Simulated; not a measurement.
Run report: BaCeN2, geometry relaxation (part 1 of 2)

The run: geometry relaxation of BaCeN2 (8 atoms in the cell). Method and program: DFT PBE+U, scalar-relativistic, plane waves, PAW, Ueff = 3 eV on Ce f; Ueff = 7 eV on N p, no spin polarisation.

The structure derives from a Materials Project entry.

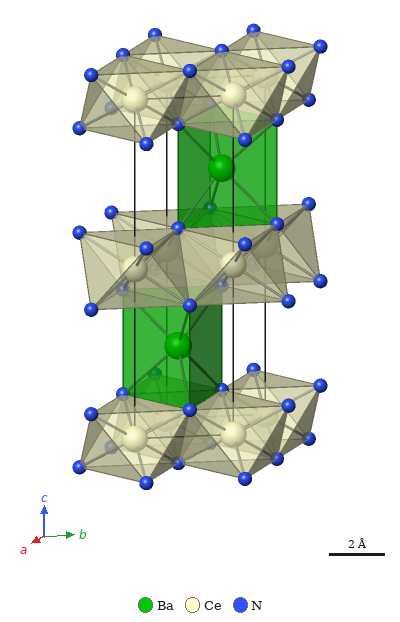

*The input geometry (polyhedral view of the cell of the calculation, seen slightly off an axis; polyhedra are completed across the faces of the cell). An atom can appear more than once, as a periodic image.*

### Summary

| quantity | value |
| --- | --- |
| outcome | converged |
| space group (tolerance 0.01 Å) | P6₃/mmc (194) |
| electrons treated | 64 |
| free energy | −26575.5719 eV |
| Fermi energy | 11.651 eV |
| gap on the k-point mesh | 1.49 eV |
| pressure | −0.04 GPa |
| final volume | 147.92 Å³ |
| largest force (length of the vector) at the end | 0.001 eV/Å |
| final cell | a = 3.669 Å, b = 3.669 Å, c = 12.687 Å, α = 90.00°, β = 90.00°, γ = 120.00° |
| hardware | 8 threads of Arm Neoverse V1, 24 GiB of memory available, shared host |
| wall time | 21 s (CPU time 2.5 min) |
| peak memory | 0.92 GiB |

DFT+U on an f shell has many self-consistent states, and spin–orbit coupling is left out here.

### Input
```yaml
crystal:
  lattice:
    - [3.69258808, 0.0, 0.0]
    - [-1.84629404, 3.19787508, 0.0]
    - [0.0, 0.0, 12.71971459]
  atoms:
    - { symbol: Ba, position: [0.3333333333, 0.6666666667, 0.75] }
    - { symbol: Ba, position: [0.6666666667, 0.3333333333, 0.25] }
    - { symbol: Ce, position: [0.0, 0.0, 0.0] }
    - { symbol: Ce, position: [0.0, 0.0, 0.5] }
    - { symbol: "N", position: [0.3333333333, 0.6666666667, 0.4040513] }
    - { symbol: "N", position: [0.6666666667, 0.3333333333, 0.9040513] }
    - { symbol: "N", position: [0.3333333333, 0.6666666667, 0.0959487] }
    - { symbol: "N", position: [0.6666666667, 0.3333333333, 0.5959487] }
basis:
  ecutwfc: 420
kpoints:
  mp_grid: { grid: [9, 9, 2] }
hamiltonian:
  xc: pbe
  hubbard:
    sites:
      - { species: Ce, l: f, u_eff: 3.0 }
      - { species: "N", l: p, u_eff: 7.0 }
scf:
  occupations: { method: gaussian, width: 0.02 }
output:
  forces: true
  stress: true
  eigenvalues: true
relax:
  adjacent_minimum: "off"
  f_tol: 0.005
  max_steps: 80
  cell: { stress_tol: 0.05 }
```

Command:
```bash
dft run input.yaml --threads 8 --pin off --max-ram 14336MiB --backend cpu --events-out ev --progress --plain --runs-dir out
```

### The program's output
```
Ba: projections on atomic orbitals take those of the free atom [Kr 4d10] 5s2 5p6 6s2, of charge +0.00 (hamiltonian.pseudopotentials.projection_atoms); the dataset's partial waves leave at most 9.7e-6 of an orbital's norm unspanned inside its sphere
Ce: projections on atomic orbitals take those of the free atom [Kr 4d10] 4f1 5s2 5p6 5d1 6s2, of charge +0.00 (hamiltonian.pseudopotentials.projection_atoms); the dataset's partial waves leave at most 1.4e-5 of an orbital's norm unspanned inside its sphere
N: projections on atomic orbitals take those of the free atom [He] 2s2 2p3, of charge +0.00 (hamiltonian.pseudopotentials.projection_atoms); the dataset's partial waves leave at most 9.3e-9 of an orbital's norm unspanned inside its sphere
band count auto-derived: 51, from the close of a first SCF at 40 (N_el = 64.0; filled up to band 32; 40 by the electrons, moments and atoms)
Engine: dft, aarch64-unknown-linux-gnu
Pseudopotentials: kind: paw
Pseudopotential: Ba, paw, valence charge 10, recommended cutoff 420 eV (normal), Ba.paw
Pseudopotential: Ce, paw, valence charge 12, recommended cutoff 420 eV (normal), Ce.paw
Pseudopotential: N, paw, valence charge 5, recommended cutoff 420 eV (normal), N.paw
Functional definition: PBE
  parameter kappa = 0.804
  parameter beta = 0.06672455060314922
  exchange = pbe_x(kappa = kappa, mu = beta*pi^2/3)
  correlation = pbe_c(beta = beta)
Crystal: 8 atoms, lattice volume = 150.200 Å³
Basis set: ecut = 420 eV, 2923 PW (Γ), exchange–correlation on 50×50×180 points (8 copies of the dense FFT grid, shifted against one another)
Bands: 40, of which v1, the nominal top of the filled ones, is band 32 counted from 1 (31 counted from 0)
Symmetry: 24 space group operations
Space group: P63/mmc (ITA 194), of the structure as read, at distance tolerance 5.3e-5 Å
k-points: 24 of 162
Non-local potential: Ba, projectors of the file, l = 0: 3, l = 1: 2, l = 2: 2, l = 3: 2
Non-local potential: Ce, projectors of the file, l = 0: 3, l = 1: 2, l = 2: 2, l = 3: 3
Non-local potential: N, projectors of the file, l = 0: 2, l = 1: 2, l = 2: 1
PAW form: soft (Blöchl's): semilocal exchange-correlation on the pseudo side does not see the compensation charge
PAW one-centre angular grid: Ba, 194 points (default); XC on 64 Gauss nodes
PAW one-centre angular grid: Ce, 590 points (default); XC on 64 Gauss nodes
PAW one-centre angular grid: N, 110 points (default); XC on 64 Gauss nodes
Initial density: superposition of atomic densities (chi_scale 0.1, normalization cell, long waves of neutral atoms under a Hubbard term (reshape's long-wave potential 0.09 eV rms, cloud 2.86 Å wide))
Initial wavefunctions: pseudopotential atomic-orbital guess
Functional: x = pbe(κ = 0.804, μ = 0.2195149727645171), c = pbe(β = 0.06672455060314922)
SCF iter   1: F=—  HF=-26582.664908 eV  |F-HF|=—  |Δ(HF+E_count)|=         —  Δρ=1.60e-1  dr2=3.43e1  ethr=3.10e-3  ⟨swp⟩=11.0  Hψ=5694  notcnv=0
preconditioner: auto → Resta (q_TF=auto, 2.367 Å⁻¹)  ε∞=4.6  [insulator: Δε(μ)=0.441 eV  Ē_g=11.875 eV  σ=0.020 eV  W_gap=1.00  n_scr=38 (ndim 8)  ℏωp=22.7 eV  f_vac=0.001  D(μ)=0.00/eV (n_scr^D=0)  ε∞_Penn≈4.6]
SCF iter   2: F=—  HF=-26575.159868 eV  |F-HF|=—  |Δ(HF+E_count)|=    7.51e0  Δρ=6.62e-2  dr2=3.08e0  ethr=3.10e-3  ⟨swp⟩=15.4  Hψ=6844  notcnv=0  defer=70
SCF iter   3: F=—  HF=-26575.886791 eV  |F-HF|=—  |Δ(HF+E_count)|=   7.27e-1  Δρ=6.04e-2  dr2=6.87e0  ethr=3.10e-3  ⟨swp⟩=15.7  Hψ=6680  notcnv=0  defer=82  recentre
SCF iter   4: F=—  HF=-26578.408198 eV  |F-HF|=—  |Δ(HF+E_count)|=    2.52e0  Δρ=7.82e-2  dr2=1.17e1  ethr=3.10e-3  ⟨swp⟩=12.5  Hψ=6698  notcnv=0  defer=72
SCF iter   5: F=—  HF=-26575.636982 eV  |F-HF|=—  |Δ(HF+E_count)|=    2.77e0  Δρ=1.97e-2  dr2=7.45e-1  ethr=3.10e-3  ⟨swp⟩=12.3  Hψ=4937  notcnv=0  defer=61
SCF iter   6: F=—  HF=-26575.634169 eV  |F-HF|=—  |Δ(HF+E_count)|=   2.81e-3  Δρ=1.96e-2  dr2=7.55e-1  ethr=1.16e-3  ⟨swp⟩=3.9  Hψ=1430  notcnv=0  defer=58
SCF iter   7: F=—  HF=-26575.572323 eV  |F-HF|=—  |Δ(HF+E_count)|=   6.18e-2  Δρ=1.45e-2  dr2=4.24e-1  ethr=1.16e-3  ⟨swp⟩=9.4  Hψ=3003  notcnv=0  defer=91
SCF iter   8: F=—  HF=-26575.532551 eV  |F-HF|=—  |Δ(HF+E_count)|=   3.98e-2  Δρ=5.17e-3  dr2=5.58e-2  ethr=6.62e-4  ⟨swp⟩=6.5  Hψ=2008  notcnv=0  defer=59
SCF iter   9: F=—  HF=-26575.528034 eV  |F-HF|=—  |Δ(HF+E_count)|=   4.52e-3  Δρ=2.11e-3  dr2=9.21e-3  ethr=8.72e-5  ⟨swp⟩=7.0  Hψ=2157  notcnv=0  defer=79
SCF iter  10: F=—  HF=-26575.527100 eV  |F-HF|=—  |Δ(HF+E_count)|=   9.34e-4  Δρ=2.43e-4  dr2=1.37e-4  ethr=1.44e-5  ⟨swp⟩=6.2  Hψ=2321  notcnv=0  defer=89
SCF iter  11: F=—  HF=-26575.527113 eV  |F-HF|=—  |Δ(HF+E_count)|=   1.28e-5  Δρ=2.85e-4  dr2=1.64e-4  ethr=2.13e-7  ⟨swp⟩=3.6  Hψ=1768  notcnv=0  defer=45
SCF iter  12: F=—  HF=-26575.527106 eV  |F-HF|=—  |Δ(HF+E_count)|=   6.87e-6  Δρ=1.35e-4  dr2=3.67e-5  ethr=2.13e-7  ⟨swp⟩=2.5  Hψ=1173  notcnv=0  defer=44
SCF iter  13: F=—  HF=-26575.527102 eV  |F-HF|=—  |Δ(HF+E_count)|=   4.54e-6  Δρ=9.48e-6  dr2=1.38e-7  ethr=5.73e-8  ⟨swp⟩=3.0  Hψ=1330  notcnv=0  defer=40
SCF iter  14: F=-26575.527102 eV  HF=-26575.527102 eV  |F-HF|=2.45e-8  |Δ(HF+E_count)|=   6.43e-8  Δρ=4.40e-6  dr2=3.94e-8  ethr=1.56e-10  ⟨swp⟩=20.0  Hψ=8232  notcnv=0
SCF 1, on 40 bands, converged in 14 iterations: F = -26575.527102 eV; the run's SCF on all bands comes behind
  greatest PAW one-centre occupation: 0.990 electrons in one spin orbital (limit 2), on the Ce atom at site 3 (counted from 0), in its partial waves of l = 0
Bands: 51, of which v1, the nominal top of the filled ones, is band 32 counted from 1 (31 counted from 0)
Initial density: handed on by an earlier stage of this run
iter 1 solved again at ethr=1.05e-6 eV; its pass at ethr=3.10e-3 eV (dr2=6.69e-4 eV) is discarded
SCF iter   1: F=—  HF=-26575.527102 eV  |F-HF|=—  |Δ(HF+E_count)|=         —  Δρ=4.49e-6  dr2=4.05e-8  ethr=1.05e-6  ⟨swp⟩=3.1  Hψ=9854  notcnv=0
eigensolver tolerance schedule: the retry pair's looser diagonalisation over-reported the residual by 16521.78 of it (diagonalisation noise at an unbounded share of the residual, at the tolerance the schedule requests for it); recorded, not acted on — ethr = c·dr2/N_el stays at c = 1.0e-1
preconditioner: auto → Resta (q_TF=auto, 2.367 Å⁻¹)  ε∞=5.9  [insulator: Δε(μ)=1.494 eV  Ē_g=10.234 eV  σ=0.020 eV  W_gap=1.00  n_scr=38 (ndim 8)  ℏωp=22.7 eV  f_vac=0.003  D(μ)=0.00/eV (n_scr^D=0)  ε∞_Penn≈5.9]
SCF iter   2: F=—  HF=-26575.527102 eV  |F-HF|=—  |Δ(HF+E_count)|=   2.52e-7  Δρ=4.54e-6  dr2=4.08e-8  ethr=6.33e-11  ⟨swp⟩=9.5  Hψ=5812  notcnv=0
SCF iter   3: F=-26575.527102 eV  HF=-26575.527102 eV  |F-HF|=9.39e-10  |Δ(HF+E_count)|=   3.69e-9  Δρ=1.61e-6  dr2=5.07e-9  ethr=6.33e-11  ⟨swp⟩=2.1  Hψ=3364  notcnv=0
SCF 2 converged in 3 iterations: F = -26575.527102 eV  dr2 = 5.07e-9
relax step   1: F+E_penalty+E_count = -26575.52710167 eV  Δ(F+E_penalty+E_count) = +0.000e0 eV  max|allowed force component| = 4.542e-1 eV/Å  Δτ_max = 0.0000 Å  P = -1.257 GPa  Ω = 150.200 Å³  (17 SCF iters, dr2 threshold 1.00e-7 eV, accepted)
Crystal: 8 atoms, lattice volume = 138.126 Å³
Basis set: ecut = 420 eV, 2639 PW (Γ), exchange–correlation on 50×50×180 points (8 copies of the dense FFT grid, shifted against one another)
Initial wavefunctions: those handed on with the density
SCF iter   1: F=—  HF=-26575.094148 eV  |F-HF|=—  |Δ(HF+E_count)|=         —  Δρ=2.94e-2  dr2=2.79e0  ethr=3.10e-3  ⟨swp⟩=8.7  Hψ=4914  notcnv=0
preconditioner: auto → Resta (q_TF=auto, 2.400 Å⁻¹)  ε∞=6.1  [insulator: Δε(μ)=1.449 eV  Ē_g=10.434 eV  σ=0.020 eV  W_gap=1.00  n_scr=38 (ndim 8)  ℏωp=23.6 eV  f_vac=0.003  D(μ)=0.00/eV (n_scr^D=0)  ε∞_Penn≈6.1]
SCF iter   2: F=—  HF=-26575.051036 eV  |F-HF|=—  |Δ(HF+E_count)|=   4.31e-2  Δρ=4.99e-2  dr2=4.15e0  ethr=3.10e-3  ⟨swp⟩=3.0  Hψ=2276  notcnv=0  defer=145
SCF iter   3: F=—  HF=-26574.771741 eV  |F-HF|=—  |Δ(HF+E_count)|=   2.79e-1  Δρ=1.07e-2  dr2=1.86e-1  ethr=3.10e-3  ⟨swp⟩=2.6  Hψ=1519  notcnv=0  defer=145
SCF iter   4: F=—  HF=-26574.817426 eV  |F-HF|=—  |Δ(HF+E_count)|=   4.57e-2  Δρ=2.40e-2  dr2=1.06e0  ethr=2.91e-4  ⟨swp⟩=2.5  Hψ=1969  notcnv=0  defer=145
SCF iter   5: F=—  HF=-26574.740461 eV  |F-HF|=—  |Δ(HF+E_count)|=   7.70e-2  Δρ=7.49e-3  dr2=1.06e-1  ethr=2.91e-4  ⟨swp⟩=3.2  Hψ=2203  notcnv=0  defer=144
SCF iter   6: F=—  HF=-26574.730533 eV  |F-HF|=—  |Δ(HF+E_count)|=   9.93e-3  Δρ=1.54e-3  dr2=4.75e-3  ethr=1.66e-4  ⟨swp⟩=2.4  Hψ=1630  notcnv=0  defer=151
SCF iter   7: F=—  HF=-26574.730327 eV  |F-HF|=—  |Δ(HF+E_count)|=   2.06e-4  Δρ=1.06e-3  dr2=2.10e-3  ethr=7.42e-6  ⟨swp⟩=2.4  Hψ=2158  notcnv=0  defer=153
SCF iter   8: F=—  HF=-26574.730184 eV  |F-HF|=—  |Δ(HF+E_count)|=   1.43e-4  Δρ=5.49e-4  dr2=5.76e-4  ethr=3.28e-6  ⟨swp⟩=2.0  Hψ=1329  notcnv=0  defer=153
SCF iter   9: F=—  HF=-26574.730135 eV  |F-HF|=—  |Δ(HF+E_count)|=   4.88e-5  Δρ=2.32e-4  dr2=1.03e-4  ethr=9.00e-7  ⟨swp⟩=1.5  Hψ=1254  notcnv=0  defer=153
SCF iter  10: F=-26574.730124 eV  HF=-26574.730124 eV  |F-HF|=4.24e-7  |Δ(HF+E_count)|=   1.11e-5  Δρ=1.61e-5  dr2=4.79e-7  ethr=1.25e-9  ⟨swp⟩=12.1  Hψ=7412  notcnv=0
SCF 3 converged in 10 iterations: F = -26574.730124 eV  dr2 = 4.79e-7
  greatest PAW one-centre occupation: 0.989 electrons in one spin orbital (limit 2), on the Ce atom at site 3 (counted from 0), in its partial waves of l = 0
relax step   2: F+E_penalty+E_count = -26574.73012368 eV  Δ(F+E_penalty+E_count) = +7.970e-1 eV  max|allowed force component| = 2.116e0 eV/Å  Δτ_max = 0.1949 Å  P = +7.890 GPa  Ω = 138.126 Å³  energy of the carried Pulay correction = +1.856e-2 eV  (10 SCF iters, dr2 threshold 8.00e-7 eV, rejected (line search))
Crystal: 8 atoms, lattice volume = 148.460 Å³
Basis set: ecut = 420 eV, 2911 PW (Γ), exchange–correlation on 50×50×180 points (8 copies of the dense FFT grid, shifted against one another)
SCF iter   1: F=—  HF=-26575.863392 eV  |F-HF|=—  |Δ(HF+E_count)|=         —  Δρ=3.31e-2  dr2=3.15e0  ethr=3.10e-3  ⟨swp⟩=8.6  Hψ=4804  notcnv=0
preconditioner: auto → Resta (q_TF=auto, 2.371 Å⁻¹)  ε∞=6.4  [insulator: Δε(μ)=1.111 eV  Ē_g=9.854 eV  σ=0.020 eV  W_gap=1.00  n_scr=38 (ndim 8)  ℏωp=22.8 eV  f_vac=0.003  D(μ)=0.00/eV (n_scr^D=0)  ε∞_Penn≈6.4]
SCF iter   2: F=—  HF=-26576.024346 eV  |F-HF|=—  |Δ(HF+E_count)|=   1.61e-1  Δρ=3.93e-2  dr2=2.76e0  ethr=3.10e-3  ⟨swp⟩=3.6  Hψ=2505  notcnv=0  defer=237
SCF iter   3: F=—  HF=-26575.642443 eV  |F-HF|=—  |Δ(HF+E_count)|=   3.82e-1  Δρ=1.60e-2  dr2=4.24e-1  ethr=3.10e-3  ⟨swp⟩=4.5  Hψ=1703  notcnv=0  defer=237
SCF iter   4: F=—  HF=-26575.658522 eV  |F-HF|=—  |Δ(HF+E_count)|=   1.61e-2  Δρ=2.03e-2  dr2=9.03e-1  ethr=6.63e-4  ⟨swp⟩=3.7  Hψ=2748  notcnv=0  defer=160
SCF iter   5: F=—  HF=-26575.609304 eV  |F-HF|=—  |Δ(HF+E_count)|=   4.92e-2  Δρ=1.33e-2  dr2=3.72e-1  ethr=6.63e-4  ⟨swp⟩=2.1  Hψ=1488  notcnv=0  defer=156
SCF iter   6: F=—  HF=-26575.574070 eV  |F-HF|=—  |Δ(HF+E_count)|=   3.52e-2  Δρ=1.84e-3  dr2=7.35e-3  ethr=5.81e-4  ⟨swp⟩=2.7  Hψ=1484  notcnv=0  defer=156
SCF iter   7: F=—  HF=-26575.573277 eV  |F-HF|=—  |Δ(HF+E_count)|=   7.93e-4  Δρ=1.62e-4  dr2=6.11e-5  ethr=1.15e-5  ⟨swp⟩=2.3  Hψ=1464  notcnv=0  defer=156
SCF iter   8: F=—  HF=-26575.573305 eV  |F-HF|=—  |Δ(HF+E_count)|=   2.80e-5  Δρ=1.22e-4  dr2=3.10e-5  ethr=9.55e-8  ⟨swp⟩=2.5  Hψ=1879  notcnv=0  defer=154
SCF iter   9: F=—  HF=-26575.573302 eV  |F-HF|=—  |Δ(HF+E_count)|=   2.35e-6  Δρ=3.37e-5  dr2=2.43e-6  ethr=4.85e-8  ⟨swp⟩=1.3  Hψ=1107  notcnv=0  defer=154
SCF iter  10: F=—  HF=-26575.573302 eV  |F-HF|=—  |Δ(HF+E_count)|=   6.50e-7  Δρ=1.37e-5  dr2=3.78e-7  ethr=3.79e-9  ⟨swp⟩=1.4  Hψ=1240  notcnv=0  defer=154
SCF iter  11: F=—  HF=-26575.573302 eV  |F-HF|=—  |Δ(HF+E_count)|=   3.71e-8  Δρ=2.43e-6  dr2=1.23e-8  ethr=5.90e-10  ⟨swp⟩=1.8  Hψ=1388  notcnv=0  defer=154
SCF iter  12: F=—  HF=-26575.573302 eV  |F-HF|=—  |Δ(HF+E_count)|=   1.73e-9  Δρ=1.06e-6  dr2=2.33e-9  ethr=1.92e-11  ⟨swp⟩=1.8  Hψ=1430  notcnv=0  defer=154
SCF iter  13: F=—  HF=-26575.573302 eV  |F-HF|=—  |Δ(HF+E_count)|=  2.80e-10  Δρ=2.25e-7  dr2=9.65e-11  ethr=3.63e-12  ⟨swp⟩=2.2  Hψ=1575  notcnv=0  defer=154
SCF iter  14: F=-26575.573302 eV  HF=-26575.573302 eV  |F-HF|=3.64e-12  |Δ(HF+E_count)|=    0.00e0  Δρ=4.44e-8  dr2=3.34e-12  ethr=1.00e-12  ⟨swp⟩=11.7  Hψ=5278  notcnv=0
SCF 4 converged in 14 iterations: F = -26575.573302 eV  dr2 = 3.34e-12
relax step   3: F+E_penalty+E_count = -26575.57330172 eV  Δ(F+E_penalty+E_count) = -4.620e-2 eV  max|allowed force component| = 2.502e-2 eV/Å  Δτ_max = 0.0352 Å  P = -0.406 GPa  Ω = 148.460 Å³  energy of the carried Pulay correction = +2.581e-3 eV  (14 SCF iters, accepted)
Crystal: 8 atoms, lattice volume = 147.834 Å³
Basis set: ecut = 420 eV, 2887 PW (Γ), exchange–correlation on 50×50×180 points (8 copies of the dense FFT grid, shifted against one another)
iter 1 solved again at ethr=8.23e-6 eV; its pass at ethr=3.10e-3 eV (dr2=5.27e-3 eV) is discarded
SCF iter   1: F=—  HF=-26575.575562 eV  |F-HF|=—  |Δ(HF+E_count)|=         —  Δρ=1.56e-3  dr2=5.13e-3  ethr=8.23e-6  ⟨swp⟩=1.8  Hψ=4831  notcnv=0
preconditioner: auto → Resta (q_TF=auto, 2.373 Å⁻¹)  ε∞=6.0  [insulator: Δε(μ)=1.510 eV  Ē_g=10.213 eV  σ=0.020 eV  W_gap=1.00  n_scr=38 (ndim 8)  ℏωp=22.9 eV  f_vac=0.003  D(μ)=0.00/eV (n_scr^D=0)  ε∞_Penn≈6.0]
SCF iter   2: F=—  HF=-26575.575827 eV  |F-HF|=—  |Δ(HF+E_count)|=   2.65e-4  Δρ=1.98e-3  dr2=7.57e-3  ethr=8.02e-6  ⟨swp⟩=2.9  Hψ=2268  notcnv=0
SCF iter   3: F=—  HF=-26575.575086 eV  |F-HF|=—  |Δ(HF+E_count)|=   7.42e-4  Δρ=5.53e-4  dr2=5.42e-4  ethr=8.02e-6  ⟨swp⟩=2.0  Hψ=1640  notcnv=0
SCF iter   4: F=—  HF=-26575.575032 eV  |F-HF|=—  |Δ(HF+E_count)|=   5.36e-5  Δρ=1.10e-4  dr2=2.03e-5  ethr=8.47e-7  ⟨swp⟩=2.0  Hψ=1759  notcnv=0
SCF iter   5: F=—  HF=-26575.575031 eV  |F-HF|=—  |Δ(HF+E_count)|=   7.62e-7  Δρ=2.36e-5  dr2=8.60e-7  ethr=3.16e-8  ⟨swp⟩=1.8  Hψ=1562  notcnv=0
SCF iter   6: F=-26575.575031 eV  HF=-26575.575032 eV  |F-HF|=2.63e-7  |Δ(HF+E_count)|=   5.39e-8  Δρ=1.43e-5  dr2=3.81e-7  ethr=8.22e-10  ⟨swp⟩=6.6  Hψ=5149  notcnv=0
SCF 5 converged in 6 iterations: F = -26575.575031 eV  dr2 = 3.81e-7
relax step   4: F+E_penalty+E_count = -26575.57503125 eV  Δ(F+E_penalty+E_count) = -1.730e-3 eV  max|allowed force component| = 5.202e-3 eV/Å  Δτ_max = 0.0026 Å  P = +0.070 GPa  Ω = 147.834 Å³  energy of the carried Pulay correction = +3.519e-3 eV  (6 SCF iters, dr2 threshold 5.26e-7 eV, accepted)
Crystal: 8 atoms, lattice volume = 147.871 Å³
iter 1 solved again at ethr=5.67e-8 eV; its pass at ethr=3.10e-3 eV (dr2=3.63e-5 eV) is discarded
SCF iter   1: F=—  HF=-26575.575034 eV  |F-HF|=—  |Δ(HF+E_count)|=         —  Δρ=1.74e-4  dr2=3.94e-5  ethr=5.67e-8  ⟨swp⟩=2.4  Hψ=5626  notcnv=0
preconditioner: auto → Resta (q_TF=auto, 2.373 Å⁻¹)  ε∞=6.0  [insulator: Δε(μ)=1.493 eV  Ē_g=10.191 eV  σ=0.020 eV  W_gap=1.00  n_scr=38 (ndim 8)  ℏωp=22.9 eV  f_vac=0.003  D(μ)=0.00/eV (n_scr^D=0)  ε∞_Penn≈6.0]
SCF iter   2: F=—  HF=-26575.575036 eV  |F-HF|=—  |Δ(HF+E_count)|=   1.88e-6  Δρ=1.60e-4  dr2=5.40e-5  ethr=5.67e-8  ⟨swp⟩=2.0  Hψ=1881  notcnv=0
SCF iter   3: F=—  HF=-26575.575031 eV  |F-HF|=—  |Δ(HF+E_count)|=   5.00e-6  Δρ=5.66e-5  dr2=3.21e-6  ethr=5.67e-8  ⟨swp⟩=1.8  Hψ=1661  notcnv=0
SCF iter   4: F=—  HF=-26575.575032 eV  |F-HF|=—  |Δ(HF+E_count)|=   5.94e-7  Δρ=9.83e-6  dr2=1.42e-7  ethr=5.01e-9  ⟨swp⟩=2.2  Hψ=1809  notcnv=0
SCF iter   5: F=-26575.575032 eV  HF=-26575.575032 eV  |F-HF|=1.49e-10  |Δ(HF+E_count)|=   6.91e-8  Δρ=3.33e-6  dr2=2.97e-8  ethr=7.08e-11  ⟨swp⟩=6.2  Hψ=4660  notcnv=0
SCF 6 converged in 5 iterations: F = -26575.575032 eV  dr2 = 2.97e-8
  greatest PAW one-centre occupation: 0.990 electrons in one spin orbital (limit 2), on the Ce atom at site 2 (counted from 0), in its partial waves of l = 0
relax step   5: F+E_penalty+E_count = -26575.57503182 eV  Δ(F+E_penalty+E_count) = -5.657e-7 eV  max|allowed force component| = 3.349e-3 eV/Å  Δτ_max = 0.0004 Å  P = +0.027 GPa  Ω = 147.871 Å³  energy of the carried Pulay correction = +3.463e-3 eV  (5 SCF iters, dr2 threshold 4.53e-8 eV, accepted)
```
